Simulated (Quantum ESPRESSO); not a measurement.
# Counting the atoms in a cell of AgI

AgI, cubic, space group F4̄3m (No. 216), a = 6.462 Å. The picture shows the structure after relaxing cell and atoms with PBEsol in Quantum ESPRESSO.

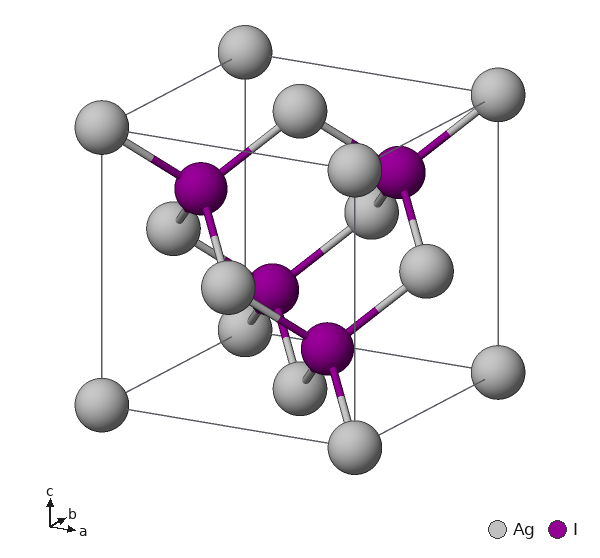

The picture shows more atoms than one cell owns: a corner is shared by eight cells, an edge by four and a face by two. That gives:

| element | place | drawn | share of each | atoms |
| --- | --- | --- | --- | --- |
| Ag | at a corner | 8 | 1/8 | 1 |
| Ag | on a face | 6 | 1/2 | 3 |
| I | inside | 4 | 1 | 4 |

So the cell holds 4 Ag and 4 I, which is four formula units of AgI.

Its volume is 269.88 Å³ and the atoms in it weigh 939.09 u, so the density is 939.09 × 1.6605 / 269.88 = 5.78 g/cm³.

Run time: 86 s on 4 MPI ranks of AMD EPYC 7R13 (Zen 3), shared host (Quantum ESPRESSO's pw.x, cell relaxation, PBEsol, spin-orbit, AgI, 2 atoms, k-mesh 6×6×6, cutoff 1115.7 eV).

[This study's Quantum ESPRESSO runs used version 7.5.]
